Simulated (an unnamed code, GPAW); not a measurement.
# KZnF3: muon and muonium states

Wanted: stable muon positions in KZnF3, their energies and their couplings to electrons and nuclei. The muon is a hydrogen atom in the runs.

Method: DFT, PBE, plane-wave PAW, PAW set soft_1, spin-polarised where the cell is neutral, scalar-relativistic, in the unnamed code.

## (1) Starting point

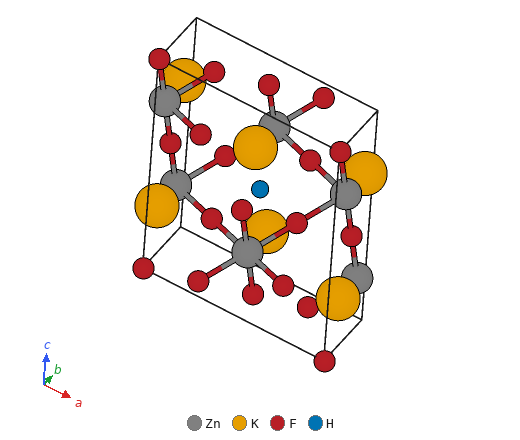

The starting structure, seen slightly off an axis (zinc grey, potassium orange, fluorine red, hydrogen blue). Some periodic images of atoms are drawn too.

The cell holds 21 atoms: 4 Zn, 4 K, 12 F and 1 H. Cell: a = 7.015 Å, b = 7.015 Å, c = 7.015 Å, α = 70.5°, β = 109.5°, γ = 70.5°. It derives from KZnF3. Nearest the centre at fractional (-0.002, 0.237, 0.753): H21 at 0.00 Å, K8 at 1.95 Å, F9 at 1.98 Å, F13 at 2.00 Å, F15 at 2.06 Å, F10 at 2.08 Å, K5 at 2.10 Å, Zn1 at 2.81 Å. The cell carries charge +1.

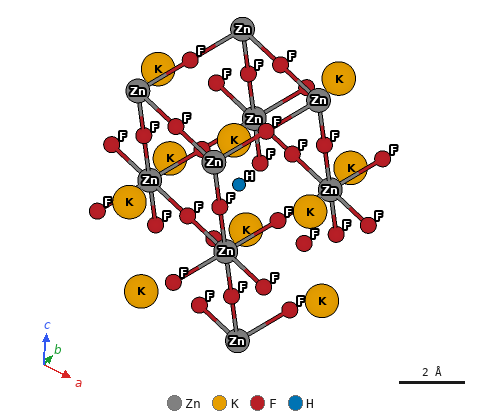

The atoms within 5 Å of the centre.

## (2) Start at (-0.002, 0.237, 0.753), cell charge +1

The muon is put into a void, 1.95 Å from the nearest atom. The cell has one electron fewer, as for a bare positive muon.

Input file input.yaml:

```yaml
crystal:
  lattice:
    - [-4.05, 4.05, -4.05]
    - [-4.05, -4.05, -4.05]
    - [-4.05, -4.05, 4.05]
  atoms:
    - { symbol: Zn, position: [0.0, 0.0, 0.5] }
    - { symbol: Zn, position: [0.5, 0.0, 0.0] }
    - { symbol: Zn, position: [0.5, 0.5, 0.5] }
    - { symbol: Zn, position: [0.0, 0.5, 0.0] }
    - { symbol: K, position: [0.0, 0.5, 0.5] }
    - { symbol: K, position: [0.5, 0.5, 0.0] }
    - { symbol: K, position: [0.5, 0.0, 0.5] }
    - { symbol: K, position: [0.0, 0.0, 0.0] }
    - { symbol: F, position: [0.75, 0.25, 0.5] }
    - { symbol: F, position: [0.25, 0.25, 0.0] }
    - { symbol: F, position: [0.25, 0.75, 0.5] }
    - { symbol: F, position: [0.75, 0.75, 0.0] }
    - { symbol: F, position: [0.25, 0.0, 0.75] }
    - { symbol: F, position: [0.75, 0.0, 0.25] }
    - { symbol: F, position: [0.75, 0.5, 0.75] }
    - { symbol: F, position: [0.25, 0.5, 0.25] }
    - { symbol: F, position: [0.0, 0.25, 0.25] }
    - { symbol: F, position: [0.5, 0.25, 0.75] }
    - { symbol: F, position: [0.5, 0.75, 0.25] }
    - { symbol: F, position: [0.0, 0.75, 0.75] }
    - { symbol: H, position: [-0.00247, 0.23687, 0.75326] }
total_charge: 1
kpoints:
  mp_grid: { grid: [2, 2, 2] }
scf:
  lower_state_search: "off"
  occupations: { method: fermi_dirac, width: 0.02 }
hamiltonian:
  xc: pbe
  pseudopotentials: { kind: paw, paw: { folder: soft_1 } }
output:
  forces: true
# [... lines on directions and stored grids left out ...]
relax:
  f_tol: 0.03
  max_steps: 35
```

Launch:

```bash
dft run input.yaml --threads 4 --pin off --max-ram 8192MiB --backend cpu --events-out ev --progress --plain --runs-dir out
```

Numbers of over 12 decimals in the logs are rounded to 6 here.

Log:

```text
Engine: dft, aarch64-unknown-linux-gnu
Pseudopotentials: kind: paw
Pseudopotential: Zn, paw, valence charge 12, recommended cutoff 420 eV (normal), soft_1/Zn.paw
Pseudopotential: K, paw, valence charge 9, recommended cutoff 420 eV (normal), soft_1/K.paw
Pseudopotential: F, paw, valence charge 7, recommended cutoff 420 eV (normal), soft_1/F.paw
Pseudopotential: H, paw, valence charge 1, recommended cutoff 420 eV (normal), soft_1/H.paw
Functional definition: PBE
  parameter kappa = 0.804
  parameter beta = 0.066725
  exchange = pbe_x(kappa = kappa, mu = beta*pi^2/3)
  correlation = pbe_c(beta = beta)
Crystal: 21 atoms, lattice volume = 265.720 Å³
Basis set: ecut = 420 eV, 5233 PW (Γ), exchange–correlation on 96×96×96 points (8 copies of the dense FFT grid, shifted against one another)
Bands: 105, of which v1, the nominal top of the filled ones, is band 84 counted from 1 (83 counted from 0)
Symmetry: 1 space group operations
Space group: P1 (ITA 1), of the structure as read, at distance tolerance 6.4e-5 Å
k-points: 8
Non-local potential: Zn, projectors of the file, l = 0: 2, l = 1: 2, l = 2: 3, l = 3: 1
Non-local potential: K, projectors of the file, l = 0: 3, l = 1: 2, l = 2: 2
Non-local potential: F, projectors of the file, l = 0: 2, l = 1: 2, l = 2: 1
Non-local potential: H, projectors of the file, l = 0: 2, l = 1: 1
PAW form: soft (Blöchl's): semilocal exchange-correlation on the pseudo side does not see the compensation charge
PAW one-centre angular grid: Zn, 590 points (default); XC on 64 Gauss nodes
PAW one-centre angular grid: K, 110 points (default); XC on 64 Gauss nodes
PAW one-centre angular grid: F, 110 points (default); XC on 64 Gauss nodes
PAW one-centre angular grid: H, 110 points (default); XC on 64 Gauss nodes
Initial density: superposition of atomic densities (chi_scale 0.1, normalization cell, long waves kept (reshape's long-wave potential 0.01 eV rms))
Initial wavefunctions: pseudopotential atomic-orbital guess
Functional: x = pbe(κ = 0.804, μ = 0.219515), c = pbe(β = 0.066725)
SCF iter   1: F=—  HF=-29188.524519 eV  |F-HF|=—  |Δ(HF+E_count)|=         —  Δρ=1.95e-1  dr2=7.26e1  ethr=3.10e-3  ⟨swp⟩=7.5  Hψ=3638  notcnv=0  defer=26
preconditioner: auto → Resta (q_TF=auto, 2.528 Å⁻¹)  ε∞=4.3  [insulator: Δε(μ)=1.172 eV  Ē_g=15.755 eV  σ=0.020 eV  W_gap=1.00  n_scr=78 (ndim 8)  ℏωp=28.8 eV  f_vac=0.007  D(μ)=0.00/eV (n_scr^D=0)  ε∞_Penn≈4.3]
SCF iter   2: F=—  HF=-29165.902941 eV  |F-HF|=—  |Δ(HF+E_count)|=    2.26e1  Δρ=4.10e-2  dr2=6.45e0  ethr=3.10e-3  ⟨swp⟩=3.5  Hψ=2137  notcnv=0  defer=127
SCF iter   3: F=—  HF=-29162.950835 eV  |F-HF|=—  |Δ(HF+E_count)|=    2.95e0  Δρ=2.28e-2  dr2=1.76e0  ethr=3.10e-3  ⟨swp⟩=2.1  Hψ=1569  notcnv=0  defer=127
[...]
relax step   9: F+E_penalty+E_count = -29166.22739227 eV  Δ(F+E_penalty+E_count) = -2.634e-3 eV  max|allowed force component| = 2.891e-2 eV/Å  Δτ_max = 0.0331 Å  (8 SCF iters, accepted)
NSCF: frozen V_eff on 8 k-points
[...]
SCF converged after 8 iterations
Free energy (F): -29166.227392 eV
Harris-Foulkes:  -29166.227392 eV  (|F-HF|=1.38e-8)
Internal energy: -29166.227392 eV  (E = F + TS)
E sigma→0 (E₀):  -29166.227392 eV
Fermi energy:    6.211455 eV
[...]
--- Forces (eV/Å), atoms counted from 1 ---
  atom   1  Zn    -0.01630858    -0.01724147     0.00004816
  atom   2  Zn     0.00109970    -0.00846136     0.00001042
  atom   3  Zn    -0.00687496     0.00099555    -0.00005432
  atom   4  Zn     0.00817471     0.01323941     0.00014237
  atom   5  K     -0.00054113     0.00252639     0.02873606
  atom   6  K      0.00418506     0.00465439    -0.00044751
  atom   7  K      0.00436838     0.00446507     0.00049314
  atom   8  K     -0.00049630     0.00268176    -0.02890748
[...]
atom  18  F     -0.00128544    -0.00083215     0.00132931
  atom  19  F     -0.00119961    -0.00080054    -0.00127415
  atom  20  F      0.00093563     0.00101793    -0.00094715
  atom  21  H     -0.00961538    -0.00680261     0.00046905
  max |Σ_I F_I| component: 9.38e-5 eV/Å
--- Band table (eV; the first three rows and the last of 8) ---
  k-point 0: bands = [... 80 lower, 2.9293, 3.6443, 4.0713, 4.4299, 7.9930, 11.8099, 12.2204, 12.2321, ... 17 higher]
  k-point 1: bands = [... 80 lower, 3.2628, 3.3113, 3.4143, 3.8739, 9.8545, 9.9905, 11.4087, 11.8127, ... 17 higher]
  k-point 2: bands = [... 80 lower, 3.2649, 3.3051, 3.4161, 3.8781, 9.8537, 9.9817, 11.4443, 11.7882, ... 17 higher]
  k-point 7: bands = [... 80 lower, 2.9601, 2.9672, 4.0087, 4.1760, 10.5488, 10.6951, 10.7267, 12.1171, ... 17 higher]
--- Relaxed structure (9 steps of the walk, 9 accepted, 0 SCFs on fresh bases) ---
  F+E_penalty+E_count = -29166.22739227 eV   max|allowed force component| = 2.891e-2 eV/Å
  atoms:
    - { symbol: Zn, position: [-0.00197977, -0.016436, 0.482477] }
    - { symbol: Zn, position: [0.495360, 0.00681792, 0.00306868] }
    - { symbol: Zn, position: [0.505029, 0.501483, 0.507412] }
    - { symbol: Zn, position: [-0.000497767, 0.502918, 0.00332025] }
    - { symbol: K, position: [-0.000661999, 0.531185, 0.485022] }
    - { symbol: K, position: [0.498376, 0.503522, 0.000792266] }
    - { symbol: K, position: [0.498411, 0.00150606, 0.502785] }
    - { symbol: K, position: [-0.000682293, -0.015183, 0.031427] }
    - { symbol: F, position: [0.808664, 0.242513, 0.552086] }
    - { symbol: F, position: [0.241866, 0.254374, -0.00284483] }
    - { symbol: F, position: [0.261948, 0.748099, 0.510917] }
    - { symbol: F, position: [0.742396, 0.756791, 6.64097296206867e-5] }
    - { symbol: F, position: [0.202962, 0.040692, 0.744654] }
    - { symbol: F, position: [0.728528, 0.019004, 0.248317] }
    - { symbol: F, position: [0.747915, 0.505830, 0.754773] }
    - { symbol: F, position: [0.263208, 0.493240, 0.257263] }
    - { symbol: F, position: [-0.000754879, 0.249311, 0.261527] }
    - { symbol: F, position: [0.500523, 0.245492, 0.746412] }
    - { symbol: F, position: [0.500635, 0.744980, 0.247008] }
    - { symbol: F, position: [-0.000837427, 0.761362, 0.749362] }
    - { symbol: H, position: [0.00712189, 0.159371, 0.667415] }
```

Run time: 39 s. Hardware: 4 threads of Arm Neoverse V1, shared host; peak memory 0.93 GiB; 2.5 min of CPU time.

Relaxation path:

```csv
step,energy less that of the first step (eV),largest force component (eV/Å)
1,0.0000,1.9061
2,-1.1130,1.4344
3,-1.9260,1.3668
4,-2.6188,2.2277
5,-3.0985,1.3631
6,-3.5020,0.5931
7,-3.7057,0.2594
8,-3.7400,0.0814
9,-3.7427,0.0289
```

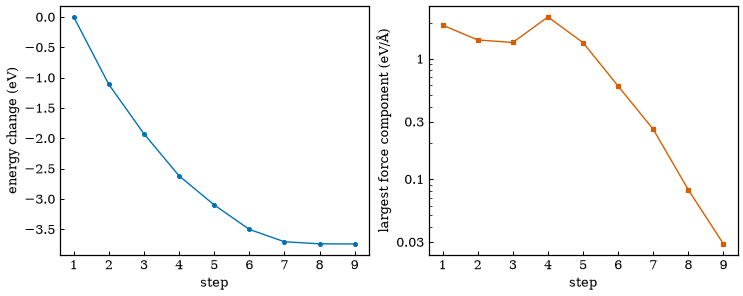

Energy and largest force along the relaxation.

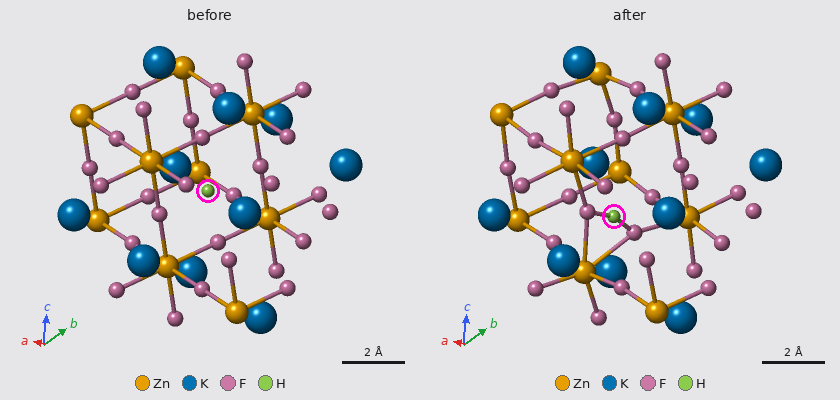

Before and after: the atoms that start within 5 Å of the centre. H21, which moves most, is ringed if it is among them.

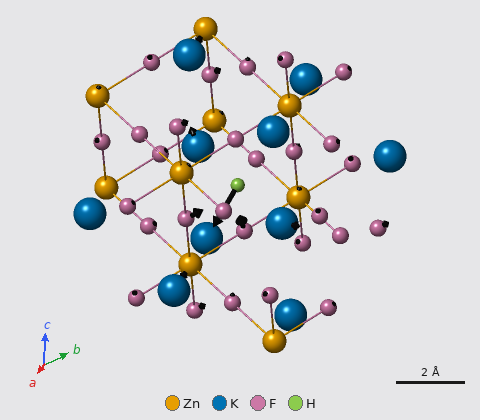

Displacements in the relaxation near the centre, exaggerated; the longest in the cell stands for 0.94 Å.

The atoms that moved most (Å):

```csv
atom,dx,dy,dz,length
H21,0.623,0.700,-0.073,0.940
F9,-0.418,0.057,0.004,0.422
F13,0.047,-0.334,0.004,0.337
K8,-0.063,-0.069,0.192,0.213
K5,-0.063,-0.068,-0.184,0.206
Zn1,0.146,0.130,0.004,0.195
F14,0.017,-0.157,0.003,0.158
F11,-0.085,0.012,0.004,0.086
```

Final coordinates:

```cif
data_structure
_symmetry_space_group_name_H-M 'P 1'
_symmetry_Int_Tables_number 1
_cell_length_a 7.0148
_cell_length_b 7.0148
_cell_length_c 7.0148
_cell_angle_alpha 70.529
_cell_angle_beta 109.471
_cell_angle_gamma 70.529
_cell_volume 265.72
loop_
_atom_site_label
_atom_site_type_symbol
_atom_site_fract_x
_atom_site_fract_y
_atom_site_fract_z
_atom_site_occupancy
Zn1 Zn 0.99802 0.98356 0.48248 1
Zn2 Zn 0.49536 0.00682 0.00307 1
Zn3 Zn 0.50503 0.50148 0.50741 1
Zn4 Zn 0.99950 0.50292 0.00332 1
K5 K 0.99934 0.53118 0.48502 1
K6 K 0.49838 0.50352 0.00079 1
K7 K 0.49841 0.00151 0.50278 1
K8 K 0.99932 0.98482 0.03143 1
F9 F 0.80866 0.24251 0.55209 1
F10 F 0.24187 0.25437 0.99716 1
F11 F 0.26195 0.74810 0.51092 1
F12 F 0.74240 0.75679 0.00007 1
F13 F 0.20296 0.04069 0.74465 1
F14 F 0.72853 0.01900 0.24832 1
F15 F 0.74792 0.50583 0.75477 1
F16 F 0.26321 0.49324 0.25726 1
F17 F 0.99925 0.24931 0.26153 1
F18 F 0.50052 0.24549 0.74641 1
F19 F 0.50064 0.74498 0.24701 1
F20 F 0.99916 0.76136 0.74936 1
H21 H 0.00712 0.15937 0.66741 1
```

Nearest to the muon at the end: F 1.15 Å, F 1.15 Å, Zn 2.07 Å, K 2.46 Å, K 2.47 Å, F 2.68 Å. The second moment of the nuclear dipoles gives a zero-field width Δ of 1.504 μs⁻¹; so close to fluorine the signal oscillates rather than decays.

With ¹⁹F at 1.15 Å and ¹⁹F at 1.15 Å as the nearest spin-1/2 nuclei, the zero-field signal is simulated from their dipoles alone.

Zero field, powder, muon with the nuclei of the cluster table alone, static positions. Muon polarisation, P(t) against time:

```csv
time (μs),"muon polarisation, P(t)"
0,1
1,0.133
2,0.663
3,0.258
4,0.240
5,0.571
6,0.0809
7,0.817
8,0.153
9,0.663
10,0.333
11,0.385
12,0.594
13,0.305
14,0.591
15,0.197
```

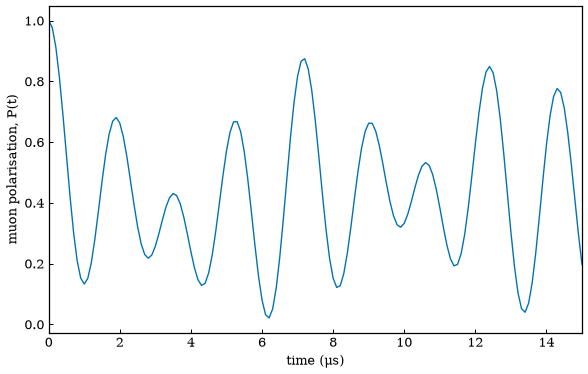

Muon polarisation, P(t), plotted against time.

The relaxation ends 178 meV an atom lower, with a largest force component of 0.029 eV/Å.

(Part 1 of 3 ends here.)

[Logs are printed without paths, hosts, clocks, repeated set-up lines and the standing remarks that a program may print on its own settings, such as how far it seeks lower states.]

[Hosts, paths, dates, database ids (printed as entryN), source tags and the programs' standing remarks are cut or masked in the printed files.]
